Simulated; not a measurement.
**Si3N4: further runs on the relaxed cell**

Aim: for Si3N4, fit an equation of state.

Program: an electronic-structure code. Level of theory: DFT r2SCAN, scalar-relativistic, plane waves, PAW. These are calculated values, not measurements.

**The experiment to reproduce.**

“Elastic and structural instability of cubic Sn3N4 and C3N4 under pressure”, 2010, arxiv:1003.2387 quotes, for a powder of Si3N4: bulk modulus 308 ± 5 GPa.

The runs below are set against these values where they give the same quantity.

## (1) The starting structure

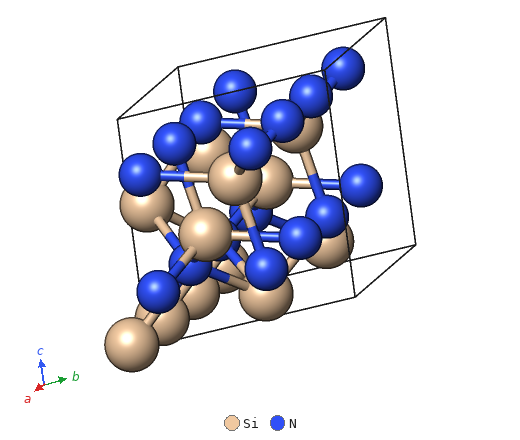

Start, viewed slightly off an axis; silicon light orange, nitrogen blue. 2×1×1 cells are drawn.

Coordinates:

```cif
data_structure
_symmetry_space_group_name_H-M 'P 1'
_symmetry_Int_Tables_number 1
_cell_length_a 5.4661
_cell_length_b 5.4661
_cell_length_c 5.4661
_cell_angle_alpha 60.000
_cell_angle_beta 60.000
_cell_angle_gamma 60.000
_cell_volume 115.48
loop_
_atom_site_label
_atom_site_type_symbol
_atom_site_fract_x
_atom_site_fract_y
_atom_site_fract_z
_atom_site_occupancy
Si1 Si 0.12500 0.12500 0.62500 1
Si2 Si 0.12500 0.62500 0.12500 1
Si3 Si 0.62500 0.12500 0.12500 1
Si4 Si 0.12500 0.12500 0.12500 1
Si5 Si 0.75000 0.75000 0.75000 1
Si6 Si 0.50000 0.50000 0.50000 1
N1 N 0.36757 0.36757 0.36757 1
N2 N 0.35271 0.88243 0.88243 1
N3 N 0.88243 0.88243 0.35271 1
N4 N 0.88243 0.35271 0.88243 1
N5 N 0.36757 0.36757 0.89729 1
N6 N 0.36757 0.89729 0.36757 1
N7 N 0.88243 0.88243 0.88243 1
N8 N 0.89729 0.36757 0.36757 1
```

It goes back to an entry of the Materials Project.

It is the result of an earlier relaxation at this level (volume 8.25 Å³/atom; gap on the mesh: 4.03 eV).

## (2) Point at V/V0 = 0.97

Contents of input.yaml:

```yaml
crystal:
  lattice:
    - [0.0, 3.8260900484, 3.8260900484]
    - [3.8260900484, 0.0, 3.8260900484]
    - [3.8260900484, 3.8260900484, 0.0]
  atoms:
    - { symbol: Si, position: [0.125, 0.125, 0.625] }
    - { symbol: Si, position: [0.125, 0.625, 0.125] }
    - { symbol: Si, position: [0.625, 0.125, 0.125] }
    - { symbol: Si, position: [0.125, 0.125, 0.125] }
    - { symbol: Si, position: [0.75, 0.75, 0.75] }
    - { symbol: Si, position: [0.5, 0.5, 0.5] }
    - { symbol: "N", position: [0.3675711312, 0.3675711312, 0.3675711312] }
    - { symbol: "N", position: [0.3527133936, 0.8824288688, 0.8824288688] }
    - { symbol: "N", position: [0.8824288688, 0.8824288688, 0.3527133936] }
    - { symbol: "N", position: [0.8824288688, 0.3527133936, 0.8824288688] }
    - { symbol: "N", position: [0.3675711312, 0.3675711312, 0.8972866064] }
    - { symbol: "N", position: [0.3675711312, 0.8972866064, 0.3675711312] }
    - { symbol: "N", position: [0.8824288688, 0.8824288688, 0.8824288688] }
    - { symbol: "N", position: [0.8972866064, 0.3675711312, 0.3675711312] }
basis:
  ecutwfc: 500
kpoints:
  mp_grid: { grid: [6, 6, 6] }
hamiltonian:
  xc: r2scan
scf:
  occupations: { method: gaussian, width: 0.02 }
output:
  forces: true
  stress: true
  eigenvalues: true
relax:
  adjacent_minimum: "off"
  f_tol: 0.01
  max_steps: 30
```

Launch:

```bash
$ dft run input.yaml --threads 4 --pin off --max-ram 10240MiB --backend cpu --events-out ev --progress --plain --runs-dir out
```

The log of the run, cut to the lines that bear on the results:

```text
Warning: output.stress: scf.convergence.dr2_threshold = 1e-7 eV (the SCF's general default) is looser than the 1.4e-9 eV advised for a printed stress (1e-10 eV for each atom of the cell: 14). What an SCF threshold leaves in a stress goes as its square root, and in the free energy as the [...]
Warning: RAYON_NUM_THREADS=4 ignored (pool sized by the plan → 4); use --threads N
[...]
Pseudopotentials: kind: paw
Pseudopotential: Si, paw, valence charge 4, recommended cutoff 500 eV (meta_gga), Si.paw
Pseudopotential: N, paw, valence charge 5, recommended cutoff 500 eV (meta_gga), N.paw
Functional definition: r2SCAN
[...]
Crystal: 14 atoms, lattice volume = 112.020 Å³
Basis set: ecut = 500 eV, 2741 PW (Γ), exchange–correlation on 160×160×160 points (64 copies of the dense FFT grid, shifted against one another)
Bands: 46, of which v1, the nominal top of the filled ones, is band 32 counted from 1 (31 counted from 0)
Symmetry: 48 space group operations
Space group: Fd-3m (ITA 227), of the structure as read, at distance tolerance 4.8e-5 Å
k-points: 16 of 216
[...]
SCF iter   1: F=—  HF=-6927.799895 eV  |F-HF|=—  |Δ(HF+E_count)|=         —  Δρ=7.75e-3  dr2=6.55e-2  dr2_τ=1.68e0  ethr=1.77e-3  ⟨swp⟩=9.8  Hψ=4273  notcnv=0  defer=12
[...]
relax step   1: F+E_penalty+E_count = -6928.48715857 eV  Δ(F+E_penalty+E_count) = +0.000e0 eV  max|allowed force component| = 6.780e-2 eV/Å  Δτ_max = 0.0000 Å  (6 SCF iters, dr2 threshold 2.50e-6 eV, accepted)
[...]
  atom   4  Si     0.00000000    -0.00000000    -0.00000000
  atom   5  Si     0.00000000    -0.00000000     0.00000000
  atom   6  Si     0.00000000    -0.00000000    -0.00000000
  atom   7  N      0.00006684     0.00006684     0.00006684
  atom   8  N     -0.00006684     0.00006684     0.00006684
[...]
--- Stress (GPa, compression-positive) ---
       10.430915       0.000000       0.000000
       -0.000000      10.430915      -0.000000
        0.000000       0.000000      10.430915
  P = ⅓ Tr σ = 10.4309 GPa (104.309 kbar)
--- Band table (eV; the first three rows and the last of 16) ---
[...]
--- Relaxed structure (3 steps of the walk, 3 accepted, 0 SCFs on fresh bases) ---
  F+E_penalty+E_count = -6928.48818807 eV   max|allowed force component| = 4.545e-5 eV/Å
  atoms:
    - { symbol: Si, position: [0.125, 0.125, 0.6250000000000001] }
    - { symbol: Si, position: [0.125, 0.6250000000000001, 0.12499999999999994] }
    - { symbol: Si, position: [0.6250000000000001, 0.125, 0.12499999999999994] }
    - { symbol: Si, position: [0.125, 0.125, 0.125] }
    - { symbol: Si, position: [0.75, 0.75, 0.75] }
    - { symbol: Si, position: [0.5, 0.5, 0.5] }
    - { symbol: N, position: [0.36773599351967007, 0.36773599351967007, 0.36773599351967007] }
    - { symbol: N, position: [0.35320798055901004, 0.8822640064803302, 0.8822640064803303] }
    - { symbol: N, position: [0.8822640064803302, 0.8822640064803302, 0.35320798055901004] }
    - { symbol: N, position: [0.8822640064803302, 0.35320798055901004, 0.8822640064803303] }
    - { symbol: N, position: [0.36773599351967007, 0.36773599351967007, 0.8967920194409902] }
    - { symbol: N, position: [0.36773599351967007, 0.8967920194409902, 0.3677359935196701] }
    - { symbol: N, position: [0.8822640064803302, 0.8822640064803302, 0.8822640064803302] }
    - { symbol: N, position: [0.8967920194409902, 0.36773599351967007, 0.3677359935196701] }
```

Wall time 11 s (4 threads of AMD EPYC 7R43 (Zen 3), shared host); peak memory 0.79 GiB.

Step by step:

| step | E - E(step 1) (eV/cell) | largest force component (eV/Å) |
| --- | --- | --- |
| 1 | 0.0000 | 0.0678 |
| 2 | -0.0008 | 0.0314 |
| 3 | -0.0010 | 0.0000 |

Step 1 is the start.

## (3) The cell scaled to 1.03 of its volume

Edit input.yaml of step 2 so:

```diff
@@ -2,5 +2,5 @@
   lattice:
-    - [0.0, 3.8260900484, 3.8260900484]
-    - [3.8260900484, 0.0, 3.8260900484]
-    - [3.8260900484, 3.8260900484, 0.0]
+    - [0.0, 3.9034056275, 3.9034056275]
+    - [3.9034056275, 0.0, 3.9034056275]
+    - [3.9034056275, 3.9034056275, 0.0]
   atoms:
```

Launch:

```bash
$ dft run input.yaml --threads 4 --pin off --max-ram 10240MiB --backend cpu --events-out ev --progress --plain --runs-dir out
```

The log of the run, cut to the lines that bear on the results:

```text
[...]
SCF converged after 2 iterations
Free energy (F): -6928.498995 eV
[...]
E sigma→0 (E₀):  -6928.498995 eV
Fermi energy:    12.600597 eV
[...]
--- Forces (eV/Å), atoms counted from 1 ---
  atom   1  Si    -0.00000000     0.00000000    -0.00000000
  atom   2  Si    -0.00000000    -0.00000000     0.00000000
  atom   3  Si    -0.00000000    -0.00000000     0.00000000
  atom   4  Si    -0.00000000     0.00000000    -0.00000000
  atom   5  Si     0.00000000    -0.00000000    -0.00000000
  atom   6  Si    -0.00000000     0.00000000     0.00000000
  atom   7  N     -0.00022132    -0.00022132    -0.00022132
  atom   8  N      0.00022132    -0.00022132    -0.00022132
[...]
--- Stress (GPa, compression-positive) ---
       -8.942599      -0.000000       0.000000
       -0.000000      -8.942599      -0.000000
       -0.000000       0.000000      -8.942599
[...]
  atoms:
    - { symbol: Si, position: [0.125, 0.125, 0.625] }
    - { symbol: Si, position: [0.125, 0.625, 0.125] }
    - { symbol: Si, position: [0.625, 0.125, 0.125] }
    - { symbol: Si, position: [0.125, 0.125, 0.125] }
    - { symbol: Si, position: [0.75, 0.75, 0.75] }
    - { symbol: Si, position: [0.5, 0.5, 0.5] }
    - { symbol: N, position: [0.367397286712222, 0.367397286712222, 0.367397286712222] }
    - { symbol: N, position: [0.3521918601366658, 0.8826027132877781, 0.8826027132877781] }
    - { symbol: N, position: [0.8826027132877781, 0.8826027132877781, 0.3521918601366658] }
    - { symbol: N, position: [0.8826027132877781, 0.3521918601366658, 0.8826027132877781] }
    - { symbol: N, position: [0.367397286712222, 0.367397286712222, 0.8978081398633342] }
    - { symbol: N, position: [0.367397286712222, 0.8978081398633342, 0.36739728671222194] }
    - { symbol: N, position: [0.8826027132877781, 0.8826027132877781, 0.8826027132877781] }
    - { symbol: N, position: [0.8978081398633342, 0.367397286712222, 0.36739728671222194] }
```

It took 8.8 s on 4 threads of AMD EPYC 7R43 (Zen 3), shared host; peak memory 0.93 GiB.

## (4) Point at V/V0 = 0.94

Contents of input.yaml:

```yaml
crystal:
  lattice:
    - [0.0, 3.7862320452, 3.7862320452]
    - [3.7862320452, 0.0, 3.7862320452]
    - [3.7862320452, 3.7862320452, 0.0]
  atoms:
    - { symbol: Si, position: [0.125, 0.125, 0.625] }
    - { symbol: Si, position: [0.125, 0.625, 0.125] }
    - { symbol: Si, position: [0.625, 0.125, 0.125] }
    - { symbol: Si, position: [0.125, 0.125, 0.125] }
    - { symbol: Si, position: [0.75, 0.75, 0.75] }
    - { symbol: Si, position: [0.5, 0.5, 0.5] }
    - { symbol: "N", position: [0.3677359935, 0.3677359935, 0.3677359935] }
    - { symbol: "N", position: [0.3532079806, 0.8822640065, 0.8822640065] }
    - { symbol: "N", position: [0.8822640065, 0.8822640065, 0.3532079806] }
    - { symbol: "N", position: [0.8822640065, 0.3532079806, 0.8822640065] }
    - { symbol: "N", position: [0.3677359935, 0.3677359935, 0.8967920194] }
    - { symbol: "N", position: [0.3677359935, 0.8967920194, 0.3677359935] }
    - { symbol: "N", position: [0.8822640065, 0.8822640065, 0.8822640065] }
    - { symbol: "N", position: [0.8967920194, 0.3677359935, 0.3677359935] }
basis:
  ecutwfc: 500
kpoints:
  mp_grid: { grid: [6, 6, 6] }
hamiltonian:
  xc: r2scan
scf:
  occupations: { method: gaussian, width: 0.02 }
output:
  forces: true
  stress: true
  eigenvalues: true
relax:
  adjacent_minimum: "off"
  f_tol: 0.01
  max_steps: 30
```

Launch:

```bash
$ dft run input.yaml --threads 4 --pin off --max-ram 10240MiB --backend cpu --events-out ev --progress --plain --runs-dir out
```

The log of the run, cut to the lines that bear on the results:

```text
[...]
SCF converged after 2 iterations
Free energy (F): -6928.134685 eV
[...]
E sigma→0 (E₀):  -6928.134685 eV
Fermi energy:    14.219765 eV
[...]
--- Forces (eV/Å), atoms counted from 1 ---
  atom   1  Si     0.00000000    -0.00000000     0.00000000
  atom   2  Si     0.00000000     0.00000000     0.00000000
  atom   3  Si     0.00000000     0.00000000     0.00000000
  atom   4  Si     0.00000000    -0.00000000    -0.00000000
  atom   5  Si     0.00000000     0.00000000    -0.00000000
  atom   6  Si     0.00000000     0.00000000     0.00000000
  atom   7  N      0.00007336     0.00007336     0.00007336
  atom   8  N     -0.00007336     0.00007336     0.00007336
[...]
--- Stress (GPa, compression-positive) ---
       22.576116       0.000000       0.000000
        0.000000      22.576116       0.000000
       -0.000000       0.000000      22.576116
[...]
  atoms:
    - { symbol: Si, position: [0.125, 0.125, 0.625] }
    - { symbol: Si, position: [0.125, 0.625, 0.125] }
    - { symbol: Si, position: [0.625, 0.125, 0.125] }
    - { symbol: Si, position: [0.125, 0.125, 0.125] }
    - { symbol: Si, position: [0.75, 0.75, 0.75] }
    - { symbol: Si, position: [0.5, 0.5, 0.5] }
    - { symbol: N, position: [0.3678916390338752, 0.3678916390338752, 0.3678916390338752] }
    - { symbol: N, position: [0.3536749171016256, 0.8821083609661249, 0.8821083609661248] }
    - { symbol: N, position: [0.8821083609661249, 0.8821083609661249, 0.3536749171016256] }
    - { symbol: N, position: [0.8821083609661249, 0.3536749171016256, 0.8821083609661248] }
    - { symbol: N, position: [0.3678916390338752, 0.3678916390338752, 0.8963250828983744] }
    - { symbol: N, position: [0.3678916390338752, 0.8963250828983744, 0.36789163903387523] }
    - { symbol: N, position: [0.8821083609661249, 0.8821083609661249, 0.8821083609661249] }
    - { symbol: N, position: [0.8963250828983744, 0.3678916390338752, 0.36789163903387523] }
```

It took 8.2 s on 4 threads of AMD EPYC 7R43 (Zen 3), shared host; peak memory 0.8 GiB.

## (5) The cell scaled to 1.06 of its volume

Contents of input.yaml:

```yaml
crystal:
  lattice:
    - [0.0, 3.9409406765, 3.9409406765]
    - [3.9409406765, 0.0, 3.9409406765]
    - [3.9409406765, 3.9409406765, 0.0]
  atoms:
    - { symbol: Si, position: [0.125, 0.125, 0.625] }
    - { symbol: Si, position: [0.125, 0.625, 0.125] }
    - { symbol: Si, position: [0.625, 0.125, 0.125] }
    - { symbol: Si, position: [0.125, 0.125, 0.125] }
    - { symbol: Si, position: [0.75, 0.75, 0.75] }
    - { symbol: Si, position: [0.5, 0.5, 0.5] }
    - { symbol: "N", position: [0.3673972867, 0.3673972867, 0.3673972867] }
    - { symbol: "N", position: [0.3521918601, 0.8826027133, 0.8826027133] }
    - { symbol: "N", position: [0.8826027133, 0.8826027133, 0.3521918601] }
    - { symbol: "N", position: [0.8826027133, 0.3521918601, 0.8826027133] }
    - { symbol: "N", position: [0.3673972867, 0.3673972867, 0.8978081399] }
    - { symbol: "N", position: [0.3673972867, 0.8978081399, 0.3673972867] }
    - { symbol: "N", position: [0.8826027133, 0.8826027133, 0.8826027133] }
    - { symbol: "N", position: [0.8978081399, 0.3673972867, 0.3673972867] }
basis:
  ecutwfc: 500
kpoints:
  mp_grid: { grid: [6, 6, 6] }
hamiltonian:
  xc: r2scan
scf:
  occupations: { method: gaussian, width: 0.02 }
output:
  forces: true
  stress: true
  eigenvalues: true
relax:
  adjacent_minimum: "off"
  f_tol: 0.01
  max_steps: 30
```

Launch:

```bash
$ dft run input.yaml --threads 4 --pin off --max-ram 10240MiB --backend cpu --events-out ev --progress --plain --runs-dir out
```

The log of the run, cut to the lines that bear on the results:

```text
Warning: output.stress: scf.convergence.dr2_threshold = 1e-7 eV (the SCF's general default) is looser than the 1.4e-9 eV advised for a printed stress (1e-10 eV for each atom of the cell: 14). What an SCF threshold leaves in a stress goes as its square root, and in the free energy as the [...]
Warning: RAYON_NUM_THREADS=4 ignored (pool sized by the plan → 4); use --threads N
[...]
Pseudopotentials: kind: paw
Pseudopotential: Si, paw, valence charge 4, recommended cutoff 500 eV (meta_gga), Si.paw
Pseudopotential: N, paw, valence charge 5, recommended cutoff 500 eV (meta_gga), N.paw
Functional definition: r2SCAN
[...]
Crystal: 14 atoms, lattice volume = 122.414 Å³
Basis set: ecut = 500 eV, 3119 PW (Γ), exchange–correlation on 180×180×180 points (64 copies of the dense FFT grid, shifted against one another)
Bands: 46, of which v1, the nominal top of the filled ones, is band 32 counted from 1 (31 counted from 0)
Symmetry: 48 space group operations
Space group: Fd-3m (ITA 227), of the structure as read, at distance tolerance 5.0e-5 Å
[...]
  atoms:
    - { symbol: Si, position: [0.12499999999999999, 0.12499999999999999, 0.6249999999999999] }
    - { symbol: Si, position: [0.125, 0.6249999999999999, 0.125] }
    - { symbol: Si, position: [0.6249999999999999, 0.125, 0.125] }
    - { symbol: Si, position: [0.12499999999999999, 0.12499999999999999, 0.12499999999999999] }
    - { symbol: Si, position: [0.7499999999999999, 0.7499999999999999, 0.7499999999999999] }
    - { symbol: Si, position: [0.49999999999999994, 0.49999999999999994, 0.49999999999999994] }
    - { symbol: N, position: [0.36721181719791746, 0.36721181719791746, 0.36721181719791746] }
    - { symbol: N, position: [0.3516354515937524, 0.8827881828020824, 0.8827881828020824] }
    - { symbol: N, position: [0.8827881828020824, 0.8827881828020824, 0.3516354515937524] }
    - { symbol: N, position: [0.8827881828020824, 0.3516354515937524, 0.8827881828020824] }
    - { symbol: N, position: [0.36721181719791746, 0.36721181719791746, 0.8983645484062472] }
    - { symbol: N, position: [0.36721181719791746, 0.8983645484062472, 0.3672118171979174] }
    - { symbol: N, position: [0.8827881828020824, 0.8827881828020824, 0.8827881828020824] }
    - { symbol: N, position: [0.8983645484062472, 0.36721181719791746, 0.3672118171979174] }
```

Run time: 9.2 s. Hardware: 4 threads of AMD EPYC 7R43 (Zen 3), shared host; peak memory 0.95 GiB.

Relaxation path:

```csv
step,E - E(step 1) (eV/cell),largest force component (eV/Å)
1,0.0000,0.0620
2,-0.0008,0.0290
3,-0.0011,0.0002
```

Step 1 is the start.

## (6) Point at V/V0 = 0.91

Contents of input.yaml:

```yaml
crystal:
  lattice:
    - [0.0, 3.7455167172, 3.7455167172]
    - [3.7455167172, 0.0, 3.7455167172]
    - [3.7455167172, 3.7455167172, 0.0]
  atoms:
    - { symbol: Si, position: [0.125, 0.125, 0.625] }
    - { symbol: Si, position: [0.125, 0.625, 0.125] }
    - { symbol: Si, position: [0.625, 0.125, 0.125] }
    - { symbol: Si, position: [0.125, 0.125, 0.125] }
    - { symbol: Si, position: [0.75, 0.75, 0.75] }
    - { symbol: Si, position: [0.5, 0.5, 0.5] }
    - { symbol: "N", position: [0.367891639, 0.367891639, 0.367891639] }
    - { symbol: "N", position: [0.3536749171, 0.882108361, 0.882108361] }
    - { symbol: "N", position: [0.882108361, 0.882108361, 0.3536749171] }
    - { symbol: "N", position: [0.882108361, 0.3536749171, 0.882108361] }
    - { symbol: "N", position: [0.367891639, 0.367891639, 0.8963250829] }
    - { symbol: "N", position: [0.367891639, 0.8963250829, 0.367891639] }
    - { symbol: "N", position: [0.882108361, 0.882108361, 0.882108361] }
    - { symbol: "N", position: [0.8963250829, 0.367891639, 0.367891639] }
basis:
  ecutwfc: 500
kpoints:
  mp_grid: { grid: [6, 6, 6] }
hamiltonian:
  xc: r2scan
scf:
  occupations: { method: gaussian, width: 0.02 }
output:
  forces: true
  stress: true
  eigenvalues: true
relax:
  adjacent_minimum: "off"
  f_tol: 0.01
  max_steps: 30
```

Launch:

```bash
$ dft run input.yaml --threads 4 --pin off --max-ram 10240MiB --backend cpu --events-out ev --progress --plain --runs-dir out
```

The log of the run, cut to the lines that bear on the results:

```text
[...]
SCF converged after 2 iterations
Free energy (F): -6927.497449 eV
[...]
E sigma→0 (E₀):  -6927.497449 eV
Fermi energy:    14.825202 eV
[...]
--- Forces (eV/Å), atoms counted from 1 ---
  atom   1  Si    -0.00000000     0.00000000    -0.00000000
  atom   2  Si    -0.00000000     0.00000000     0.00000000
  atom   3  Si    -0.00000000     0.00000000     0.00000000
  atom   4  Si    -0.00000000     0.00000000     0.00000000
  atom   5  Si    -0.00000000     0.00000000     0.00000000
  atom   6  Si     0.00000000     0.00000000    -0.00000000
  atom   7  N      0.00005341     0.00005341     0.00005341
  atom   8  N     -0.00005341     0.00005341     0.00005341
[...]
--- Stress (GPa, compression-positive) ---
       36.721260       0.000000      -0.000000
        0.000000      36.721260      -0.000000
        0.000000       0.000000      36.721260
[...]
    - { symbol: Si, position: [0.125, 0.6250000000000001, 0.12499999999999994] }
    - { symbol: Si, position: [0.6250000000000001, 0.125, 0.12499999999999994] }
    - { symbol: Si, position: [0.125, 0.125, 0.125] }
    - { symbol: Si, position: [0.7499999999999999, 0.7499999999999999, 0.7499999999999999] }
    - { symbol: Si, position: [0.5, 0.5, 0.5] }
    - { symbol: N, position: [0.36803880496456504, 0.36803880496456504, 0.36803880496456504] }
    - { symbol: N, position: [0.35411641489369516, 0.881961195035435, 0.8819611950354349] }
    - { symbol: N, position: [0.881961195035435, 0.881961195035435, 0.35411641489369516] }
    - { symbol: N, position: [0.881961195035435, 0.35411641489369516, 0.8819611950354349] }
    - { symbol: N, position: [0.36803880496456504, 0.36803880496456504, 0.8958835851063047] }
    - { symbol: N, position: [0.36803880496456504, 0.8958835851063047, 0.3680388049645651] }
    - { symbol: N, position: [0.881961195035435, 0.881961195035435, 0.881961195035435] }
    - { symbol: N, position: [0.8958835851063047, 0.36803880496456504, 0.3680388049645651] }
```

It took 9.2 s on 4 threads of AMD EPYC 7R43 (Zen 3), shared host; peak memory 0.8 GiB.

(Part 1 of 2 ends here.)
